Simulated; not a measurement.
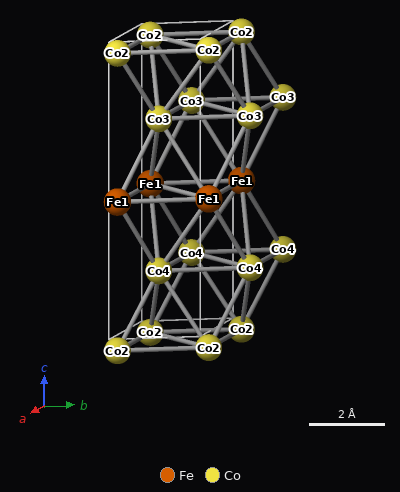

*The structure as given in the input (ball-and-stick view of the cell of the calculation, repeated 2 × 2 × 1, seen slightly off an axis; atoms are numbered from 1 in the order of the input). An atom can appear more than once, as a periodic image.*

Near neighbours in the periodic cell (some may lie outside the picture): Fe has 6 Co at 2.55 Å and 6 Fe at 2.50 Å; Co has 12 Co at 2.47 to 2.50 Å; Co has 9 Co at 2.47 to 2.50 Å and 3 Fe at 2.55 Å.

## Geometry relaxation of FeCo₃ (part 1 of 3)

System: FeCo₃ (P-6m2, 4 atoms in the cell).
Method: DFT PBE, scalar-relativistic, plane waves, PAW, spin-polarised.

The structure was made by a generator, so it may or may not be a known phase. Figures and captions count atoms from 1; the log counts them from 0 in places.

Log:
```
Engine: dft, x86_64-unknown-linux-gnu
Pseudopotentials: kind: paw
Pseudopotential: Fe, paw, valence charge 16, recommended cutoff 420 eV (normal), Fe.paw
Pseudopotential: Co, paw, valence charge 17, recommended cutoff 420 eV (normal), Co.paw
Functional definition: PBE
  parameter kappa = 0.804
  parameter beta = 0.06672455060314922
  exchange = pbe_x(kappa = kappa, mu = beta*pi^2/3)
  correlation = pbe_c(beta = beta)
Crystal: 4 atoms, lattice volume = 44.351 Å³
Basis set: ecut = 420 eV, 849 PW (Γ), exchange–correlation on 36×36×120 points (8 copies of the dense FFT grid, shifted against one another)
Bands: 46, of which v1, the nominal top of the filled ones, is band 34 counted from 1 (33 counted from 0)
Symmetry: 12 space group operations
Space group: P-6m2 (ITA 187), of the structure as read, at distance tolerance 3.5e-5 Å
Magnetic group: BNS 187.209 (UNI 1439), of the structure as read, at distance tolerance 3.5e-5 Å
k-points: 244 of 3456 (time reversal used)
Non-local potential: Fe, projectors of the file, l = 0: 3, l = 1: 2, l = 2: 3, l = 3: 1
Non-local potential: Co, projectors of the file, l = 0: 3, l = 1: 2, l = 2: 3, l = 3: 1
PAW form: soft (Blöchl's): semilocal exchange-correlation on the pseudo side does not see the compensation charge
PAW one-centre angular grid: Fe, 590 points (default); XC on 64 Gauss nodes
PAW one-centre angular grid: Co, 590 points (default); XC on 64 Gauss nodes
Initial density: superposition of atomic densities (chi_scale 0.1, normalization cell)
Starting moments: Σ|m| = 8.23 μB on 4 of 4 sites
Initial wavefunctions: pseudopotential atomic-orbital guess
Functional: x = pbe(κ = 0.804, μ = 0.2195149727645171), c = pbe(β = 0.06672455060314922)
SCF iter   1: F=—  HF=-19857.785219 eV  |F-HF|=—  |Δ(HF+E_count)|=         —  Δρ=9.06e-2 (↑4.54e-2 ↓9.06e-2)  dr2=4.71e0  dr2_m=3.01e-1  M=7.504 μB ∫|m|=7.775 μB  β_m=0.30  ethr=3.10e-3  ⟨swp⟩=5.2  Hψ=70173  notcnv=0  defer=382
Mixer restart at iter 1: flushing history
preconditioner: auto → Kerker (q_TF=auto, 2.922 Å⁻¹)  [metal: Δε(μ)=0.000 eV  Ē_g=8.950 eV  σ=0.200 eV  W_gap=0.00  n_scr=12 (ndim 8)  ℏωp=33.0 eV  f_vac=0.000  D(μ)=4.54/eV (n_scr^D=64)]
spin=Collinear: Kerker preconditioning applied to the charge; magnetization (m = ρ↑ − ρ↓) channel mixes plain (no charge-response kernel on spin).
SCF iter   2: F=—  HF=-19856.319285 eV  |F-HF|=—  |Δ(HF+E_count)|=    1.47e0  Δρ=3.83e-2 (↑1.60e-2 ↓3.83e-2)  dr2=3.60e-1  dr2_m=2.44e-1  M=7.577 μB ∫|m|=7.913 μB  β_m=0.36  ethr=3.10e-3  ⟨swp⟩=2.3  Hψ=36520  notcnv=0  defer=2055
SCF iter   3: F=—  HF=-19857.401369 eV  |F-HF|=—  |Δ(HF+E_count)|=    1.08e0  Δρ=2.01e-2 (↑2.01e-2 ↓1.16e-2)  dr2=3.17e-2  dr2_m=8.84e-2  M=7.520 μB ∫|m|=7.945 μB  β_m=0.59  ethr=5.37e-4  ⟨swp⟩=1.7  Hψ=26245  notcnv=0  defer=2055
SCF iter   4: F=—  HF=-19858.531331 eV  |F-HF|=—  |Δ(HF+E_count)|=         —  Δρ=1.45e-2 (↑1.36e-2 ↓1.45e-2)  dr2=2.06e-1  dr2_m=8.46e-3  M=7.349 μB ∫|m|=7.864 μB  β_m=0.59  ethr=4.73e-5  ⟨swp⟩=2.0  Hψ=43080  notcnv=0  defer=2049
Mixer restart at iter 4: flushing history
SCF iter   5: F=—  HF=-19858.748554 eV  |F-HF|=—  |Δ(HF+E_count)|=   2.17e-1  Δρ=6.20e-3 (↑6.20e-3 ↓3.42e-3)  dr2=1.50e-2  dr2_m=4.11e-3  M=7.299 μB ∫|m|=7.845 μB  β_m=0.60  ethr=4.73e-5  ⟨swp⟩=2.0  Hψ=44083  notcnv=0  defer=2043
SCF iter   6: F=—  HF=-19858.775561 eV  |F-HF|=—  |Δ(HF+E_count)|=   2.70e-2  Δρ=7.09e-3 (↑4.31e-3 ↓7.09e-3)  dr2=5.10e-2  dr2_m=1.54e-3  M=7.268 μB ∫|m|=7.827 μB  β_m=0.69  ethr=2.24e-5  ⟨swp⟩=2.0  Hψ=41470  notcnv=0  defer=2054
SCF iter   7: F=—  HF=-19858.783964 eV  |F-HF|=—  |Δ(HF+E_count)|=   8.40e-3  Δρ=2.26e-3 (↑1.81e-3 ↓2.26e-3)  dr2=3.45e-3  dr2_m=1.05e-4  M=7.235 μB ∫|m|=7.817 μB  β_m=0.70  ethr=2.24e-5  ⟨swp⟩=2.0  Hψ=40392  notcnv=0  defer=2077
SCF iter   8: F=—  HF=-19858.787332 eV  |F-HF|=—  |Δ(HF+E_count)|=   3.37e-3  Δρ=2.29e-3 (↑2.26e-3 ↓2.29e-3)  dr2=2.82e-3  dr2_m=6.81e-4  M=7.229 μB ∫|m|=7.809 μB  β_m=0.79  ethr=5.14e-6  ⟨swp⟩=2.0  Hψ=33453  notcnv=0  defer=2075
SCF iter   9: F=—  HF=-19858.787313 eV  |F-HF|=—  |Δ(HF+E_count)|=   1.85e-5  Δρ=8.46e-4 (↑8.01e-4 ↓8.46e-4)  dr2=9.10e-4  dr2_m=1.56e-5  M=7.242 μB ∫|m|=7.819 μB  β_m=0.86  ethr=4.21e-6  ⟨swp⟩=2.0  Hψ=39027  notcnv=0  defer=2074
SCF iter  10: F=—  HF=-19858.787630 eV  |F-HF|=—  |Δ(HF+E_count)|=   3.16e-4  Δρ=3.59e-4 (↑3.57e-4 ↓3.59e-4)  dr2=1.69e-4  dr2_m=3.44e-6  M=7.236 μB ∫|m|=7.815 μB  β_m=0.74  ethr=1.36e-6  ⟨swp⟩=2.0  Hψ=30515  notcnv=0  defer=2074
SCF iter  11: F=—  HF=-19858.787632 eV  |F-HF|=—  |Δ(HF+E_count)|=   2.69e-6  Δρ=3.69e-4 (↑3.69e-4 ↓2.83e-4)  dr2=1.15e-4  dr2_m=2.68e-6  M=7.232 μB ∫|m|=7.812 μB  β_m=0.59  ethr=2.52e-7  ⟨swp⟩=2.0  Hψ=36560  notcnv=0  defer=2075
SCF iter  12: F=—  HF=-19858.787625 eV  |F-HF|=—  |Δ(HF+E_count)|=   6.79e-6  Δρ=1.64e-4 (↑1.64e-4 ↓9.72e-5)  dr2=1.57e-5  dr2_m=5.37e-7  M=7.233 μB ∫|m|=7.813 μB  β_m=0.80  ethr=1.71e-7  ⟨swp⟩=2.0  Hψ=27516  notcnv=0  defer=2075
SCF iter  13: F=—  HF=-19858.787626 eV  |F-HF|=—  |Δ(HF+E_count)|=   8.96e-7  Δρ=3.60e-5 (↑1.85e-5 ↓3.60e-5)  dr2=8.47e-7  dr2_m=1.34e-7  M=7.234 μB ∫|m|=7.814 μB  β_m=0.89  ethr=2.35e-8  ⟨swp⟩=2.0  Hψ=30308  notcnv=0  defer=2075
SCF iter  14: F=—  HF=-19863.571529 eV  |F-HF|=—  |Δ(HF+E_count)|=         —  Δρ=3.56e-1 (↑3.56e-1 ↓3.45e-1)  dr2=4.99e-2  dr2_m=4.98e1  M=-0.367 μB ∫|m|=4.744 μB  β_m=1.00  ethr=1.26e-9  ⟨swp⟩=2.1  Hψ=35513  notcnv=0  defer=2075
Mixer restart at iter 14: flushing history
SCF iter  15: F=—  HF=-19858.618040 eV  |F-HF|=—  |Δ(HF+E_count)|=    4.95e0  Δρ=7.24e-2 (↑4.15e-2 ↓7.24e-2)  dr2=2.90e-1  dr2_m=1.31e0  M=-1.147 μB ∫|m|=5.775 μB  β_m=0.89  ethr=7.46e-5  ⟨swp⟩=3.2  Hψ=48730  notcnv=0  defer=2155
SCF iter  16: F=—  HF=-19858.653274 eV  |F-HF|=—  |Δ(HF+E_count)|=   3.52e-2  Δρ=4.95e-2 (↑4.95e-2 ↓1.31e-2)  dr2=4.47e-1  dr2_m=3.22e-1  M=-1.593 μB ∫|m|=6.032 μB  β_m=0.95  ethr=7.46e-5  ⟨swp⟩=2.1  Hψ=47103  notcnv=0  defer=2002
SCF iter  17: F=—  HF=-19858.911244 eV  |F-HF|=—  |Δ(HF+E_count)|=   2.58e-1  Δρ=6.90e-2 (↑1.92e-2 ↓6.90e-2)  dr2=1.11e0  dr2_m=5.45e-1  M=-2.290 μB ∫|m|=6.473 μB  β_m=0.50  ethr=7.46e-5  ⟨swp⟩=3.9  Hψ=54875  notcnv=0  defer=1993
SCF iter  18: F=—  HF=-19858.562841 eV  |F-HF|=—  |Δ(HF+E_count)|=   3.48e-1  Δρ=1.86e-2 (↑1.86e-2 ↓1.63e-2)  dr2=7.32e-2  dr2_m=1.08e-1  M=-2.488 μB ∫|m|=6.509 μB  β_m=0.88  ethr=7.46e-5  ⟨swp⟩=2.0  Hψ=46778  notcnv=0  defer=1953
SCF iter  19: F=—  HF=-19858.620190 eV  |F-HF|=—  |Δ(HF+E_count)|=   5.73e-2  Δρ=2.71e-2 (↑2.71e-2 ↓1.48e-2)  dr2=1.48e-1  dr2_m=1.26e-1  M=-3.021 μB ∫|m|=6.371 μB  β_m=0.79  ethr=7.46e-5  ⟨swp⟩=2.0  Hψ=42052  notcnv=0  defer=1953
SCF iter  20: F=—  HF=-19858.557904 eV  |F-HF|=—  |Δ(HF+E_count)|=   6.23e-2  Δρ=7.53e-3 (↑7.53e-3 ↓2.33e-3)  dr2=9.89e-3  dr2_m=8.52e-3  M=-3.025 μB ∫|m|=6.373 μB  β_m=0.90  ethr=7.46e-5  ⟨swp⟩=2.0  Hψ=45376  notcnv=0  defer=1892
SCF iter  21: F=—  HF=-19858.564234 eV  |F-HF|=—  |Δ(HF+E_count)|=         —  Δρ=7.42e-3 (↑7.42e-3 ↓2.12e-3)  dr2=3.04e-2  dr2_m=3.58e-3  M=-3.013 μB ∫|m|=6.361 μB  ethr=1.48e-5  ⟨swp⟩=2.2  Hψ=31867  notcnv=0  defer=1884
Mixer restart at iter 21: flushing history
SCF iter  22: F=—  HF=-19858.787626 eV  |F-HF|=—  |Δ(HF+E_count)|=         —  Δρ=1.92e-5 (↑9.65e-6 ↓1.92e-5)  dr2=4.84e-7  dr2_m=1.34e-8  M=7.234 μB ∫|m|=7.814 μB  β_m=0.90  ethr=1.26e-9  ⟨swp⟩=3.6  Hψ=60041  notcnv=0  defer=1284
SCF iter  23: F=—  HF=-19858.787626 eV  |F-HF|=—  |Δ(HF+E_count)|=  5.49e-10  Δρ=2.90e-5 (↑2.90e-5 ↓2.20e-5)  dr2=7.39e-7  dr2_m=3.60e-8  M=7.234 μB ∫|m|=7.814 μB  β_m=0.63  ethr=7.23e-10  ⟨swp⟩=2.0  Hψ=36487  notcnv=0  defer=1280
SCF iter  24: F=—  HF=-19858.787626 eV  |F-HF|=—  |Δ(HF+E_count)|=   2.44e-8  Δρ=6.25e-6 (↑3.73e-6 ↓6.25e-6)  dr2=3.99e-8  dr2_m=3.07e-9  M=7.234 μB ∫|m|=7.814 μB  β_m=0.70  ethr=7.23e-10  ⟨swp⟩=2.0  Hψ=32223  notcnv=0  defer=1281
SCF iter  25: F=—  HF=-19858.787626 eV  |F-HF|=—  |Δ(HF+E_count)|=   5.58e-9  Δρ=4.58e-6 (↑1.83e-6 ↓4.58e-6)  dr2=1.99e-8  dr2_m=1.51e-9  M=7.234 μB ∫|m|=7.814 μB  β_m=0.85  ethr=5.95e-11  ⟨swp⟩=1.0  Hψ=22448  notcnv=0  defer=1281
SCF iter  26: F=-19858.787626 eV  HF=-19858.787626 eV  |F-HF|=7.18e-8  |Δ(HF+E_count)|=   3.34e-9  Δρ=8.47e-6 (↑3.62e-6 ↓8.47e-6)  dr2=7.42e-8  dr2_m=3.16e-9  M=7.234 μB ∫|m|=7.814 μB  ethr=2.97e-11  ⟨swp⟩=6.5  Hψ=89235  notcnv=0
SCF 1 converged in 26 iterations: F = -19858.787626 eV  dr2 = 7.42e-8
  greatest PAW one-centre occupation: 1.002 electrons in one spin orbital (limit 2), on the Fe atom at site 0 (counted from 0), in its partial waves of l = 1
relax step   1: F+E_penalty+E_count = -19858.78762638 eV  Δ(F+E_penalty+E_count) = +0.000e0 eV  max|allowed force component| = 4.038e-3 eV/Å  Δτ_max = 0.0000 Å  P = +0.157 GPa  Ω = 44.351 Å³  (26 SCF iters, dr2 threshold 1.00e-7 eV, accepted)
Crystal: 4 atoms, lattice volume = 44.371 Å³
Initial density: handed on by an earlier stage of this run
Starting moments: Σ|m| = 8.23 μB on 4 of 4 sites; this step starts from the density that it was given
Initial wavefunctions: those handed on with the density
iter 1 solved again at ethr=1.05e-8 eV; its pass at ethr=3.10e-3 eV (dr2=7.05e-6 eV) is discarded
SCF iter   1: F=—  HF=-19858.787635 eV  |F-HF|=—  |Δ(HF+E_count)|=         —  Δρ=1.66e-4 (↑1.66e-4 ↓7.73e-5)  dr2=8.37e-6  dr2_m=3.77e-6  M=7.236 μB ∫|m|=7.816 μB  β_m=0.65  ethr=1.05e-8  ⟨swp⟩=2.0  Hψ=87501  notcnv=0
preconditioner: auto → none  [metal: Δε(μ)=0.002 eV  Ē_g=9.263 eV  σ=0.200 eV  W_gap=0.01  n_scr=4 (ndim 8)  ℏωp=33.0 eV  f_vac=0.000  D(μ)=4.27/eV (n_scr^D=52)]
SCF iter   2: F=—  HF=-19858.787634 eV  |F-HF|=—  |Δ(HF+E_count)|=   4.44e-7  Δρ=1.26e-4 (↑1.26e-4 ↓1.13e-4)  dr2=1.28e-5  dr2_m=2.19e-7  M=7.235 μB ∫|m|=7.816 μB  β_m=0.30  ethr=1.05e-8  ⟨swp⟩=2.0  Hψ=39260  notcnv=0
SCF iter   3: F=—  HF=-19858.787632 eV  |F-HF|=—  |Δ(HF+E_count)|=   2.64e-6  Δρ=4.25e-5 (↑2.84e-5 ↓4.25e-5)  dr2=3.26e-7  dr2_m=4.67e-7  M=7.236 μB ∫|m|=7.816 μB  β_m=0.46  ethr=1.05e-8  ⟨swp⟩=2.8  Hψ=39707  notcnv=0
SCF iter   4: F=—  HF=-19858.787633 eV  |F-HF|=—  |Δ(HF+E_count)|=   9.99e-7  Δρ=3.01e-5 (↑2.52e-5 ↓3.01e-5)  dr2=2.82e-6  dr2_m=2.15e-7  M=7.236 μB ∫|m|=7.816 μB  β_m=0.46  ethr=4.86e-10  ⟨swp⟩=2.1  Hψ=33885  notcnv=0
SCF iter   5: F=—  HF=-19858.787633 eV  |F-HF|=—  |Δ(HF+E_count)|=   4.10e-7  Δρ=1.65e-5 (↑5.60e-6 ↓1.65e-5)  dr2=8.15e-8  dr2_m=3.68e-8  M=7.236 μB ∫|m|=7.816 μB  β_m=0.71  ethr=4.86e-10  ⟨swp⟩=2.0  Hψ=30352  notcnv=0
SCF iter   6: F=—  HF=-19858.787633 eV  |F-HF|=—  |Δ(HF+E_count)|=   3.66e-7  Δρ=2.39e-5 (↑2.39e-5 ↓5.30e-6)  dr2=1.71e-7  dr2_m=6.17e-8  M=7.236 μB ∫|m|=7.817 μB  β_m=0.53  ethr=1.22e-10  ⟨swp⟩=2.0  Hψ=39194  notcnv=0
SCF iter   7: F=-19858.787633 eV  HF=-19858.787633 eV  |F-HF|=1.09e-7  |Δ(HF+E_count)|=   4.99e-8  Δρ=1.17e-5 (↑4.00e-6 ↓1.17e-5)  dr2=1.18e-7  dr2_m=8.20e-9  M=7.236 μB ∫|m|=7.817 μB  ethr=1.22e-10  ⟨swp⟩=2.0  Hψ=68136  notcnv=0
SCF 2 converged in 7 iterations: F = -19858.787633 eV  dr2 = 1.18e-7
relax step   2: F+E_penalty+E_count = -19858.78763334 eV  Δ(F+E_penalty+E_count) = -6.956e-6 eV  max|allowed force component| = 2.216e-3 eV/Å  Δτ_max = 0.0001 Å  P = +0.076 GPa  Ω = 44.371 Å³  energy of the carried Pulay correction = -1.909e-5 eV  (7 SCF iters, dr2 threshold 2.34e-7 eV, accepted)
Crystal: 4 atoms, lattice volume = 44.389 Å³
iter 1 solved again at ethr=1.02e-8 eV; its pass at ethr=3.10e-3 eV (dr2=6.84e-6 eV) is discarded
SCF iter   1: F=—  HF=-19858.787627 eV  |F-HF|=—  |Δ(HF+E_count)|=         —  Δρ=1.59e-4 (↑1.59e-4 ↓7.70e-5)  dr2=8.35e-6  dr2_m=3.32e-6  M=7.239 μB ∫|m|=7.819 μB  β_m=0.65  ethr=1.02e-8  ⟨swp⟩=2.0  Hψ=87514  notcnv=0
preconditioner: auto → none  [metal: Δε(μ)=0.001 eV  Ē_g=9.262 eV  σ=0.200 eV  W_gap=0.00  n_scr=4 (ndim 8)  ℏωp=33.0 eV  f_vac=0.000  D(μ)=4.28/eV (n_scr^D=52)]
SCF iter   2: F=—  HF=-19858.787626 eV  |F-HF|=—  |Δ(HF+E_count)|=   2.77e-7  Δρ=1.20e-4 (↑1.20e-4 ↓1.15e-4)  dr2=1.20e-5  dr2_m=2.89e-7  M=7.238 μB ∫|m|=7.819 μB  β_m=0.34  ethr=1.02e-8  ⟨swp⟩=2.0  Hψ=39259  notcnv=0
SCF iter   3: F=—  HF=-19858.787624 eV  |F-HF|=—  |Δ(HF+E_count)|=   2.32e-6  Δρ=4.35e-5 (↑2.89e-5 ↓4.35e-5)  dr2=4.28e-7  dr2_m=4.78e-7  M=7.238 μB ∫|m|=7.819 μB  β_m=0.50  ethr=1.02e-8  ⟨swp⟩=2.5  Hψ=38229  notcnv=0
SCF iter   4: F=—  HF=-19858.787625 eV  |F-HF|=—  |Δ(HF+E_count)|=   1.19e-6  Δρ=3.46e-5 (↑2.48e-5 ↓3.46e-5)  dr2=4.45e-6  dr2_m=2.23e-7  M=7.239 μB ∫|m|=7.819 μB  β_m=0.50  ethr=6.39e-10  ⟨swp⟩=2.0  Hψ=34509  notcnv=0
SCF iter   5: F=—  HF=-19858.787625 eV  |F-HF|=—  |Δ(HF+E_count)|=   2.33e-7  Δρ=1.70e-5 (↑4.81e-6 ↓1.70e-5)  dr2=9.73e-8  dr2_m=3.38e-8  M=7.239 μB ∫|m|=7.819 μB  β_m=0.72  ethr=6.39e-10  ⟨swp⟩=2.0  Hψ=30387  notcnv=0
SCF iter   6: F=—  HF=-19858.787626 eV  |F-HF|=—  |Δ(HF+E_count)|=   3.26e-7  Δρ=2.26e-5 (↑2.26e-5 ↓4.54e-6)  dr2=1.77e-7  dr2_m=4.86e-8  M=7.239 μB ∫|m|=7.820 μB  β_m=0.52  ethr=1.45e-10  ⟨swp⟩=2.0  Hψ=39101  notcnv=0
SCF iter   7: F=—  HF=-19858.787626 eV  |F-HF|=—  |Δ(HF+E_count)|=   3.99e-8  Δρ=3.27e-6 (↑3.27e-6 ↓2.98e-6)  dr2=1.81e-9  dr2_m=3.23e-9  M=7.239 μB ∫|m|=7.820 μB  β_m=0.68  ethr=1.45e-10  ⟨swp⟩=2.0  Hψ=37516  notcnv=0
SCF iter   8: F=—  HF=-19858.787626 eV  |F-HF|=—  |Δ(HF+E_count)|=   3.38e-9  Δρ=2.67e-6 (↑2.67e-6 ↓2.01e-6)  dr2=5.85e-9  dr2_m=3.66e-10  M=7.239 μB ∫|m|=7.820 μB  β_m=0.68  ethr=2.70e-12  ⟨swp⟩=2.0  Hψ=39291  notcnv=0
SCF iter   9: F=—  HF=-19858.787626 eV  |F-HF|=—  |Δ(HF+E_count)|=   2.51e-9  Δρ=6.88e-6 (↑4.00e-6 ↓6.88e-6)  dr2=7.86e-8  dr2_m=1.38e-9  M=7.239 μB ∫|m|=7.820 μB  β_m=0.59  ethr=2.70e-12  ⟨swp⟩=2.0  Hψ=39191  notcnv=0
SCF iter  10: F=-19858.787626 eV  HF=-19858.787626 eV  |F-HF|=1.31e-8  |Δ(HF+E_count)|=   1.88e-9  Δρ=3.59e-6 (↑1.35e-6 ↓3.59e-6)  dr2=1.39e-8  dr2_m=6.86e-10  M=7.239 μB ∫|m|=7.820 μB  ethr=2.70e-12  ⟨swp⟩=1.5  Hψ=60022  notcnv=0
SCF 3 converged in 10 iterations: F = -19858.787626 eV  dr2 = 1.39e-8
relax step   3: F+E_penalty+E_count = -19858.78762570 eV  Δ(F+E_penalty+E_count) = +7.635e-6 eV  max|allowed force component| = 2.868e-4 eV/Å  Δτ_max = 0.0001 Å  P = -0.004 GPa  Ω = 44.389 Å³  energy of the carried Pulay correction = -3.783e-5 eV  (10 SCF iters, dr2 threshold 6.82e-8 eV, accepted)
Initial wavefunctions: pseudopotential atomic-orbital guess (no wavefunctions were taken with the density)
iter 1 solved again at ethr=4.00e-9 eV; its pass at ethr=3.10e-3 eV (dr2=2.68e-6 eV) is discarded
```

The PBE cell relaxation behind this (4 atoms in its input) took 1.8 min of wall time on 4 threads of Intel Xeon 6975P-C (Granite Rapids), with a peak memory of 1.3 GiB. Command: `dft run input.yaml --threads 4 --pin off --max-ram 8192MiB --backend cpu --events-out ev --progress --plain --runs-dir out`. The host was shared, so the time is rough. The program was a development build.
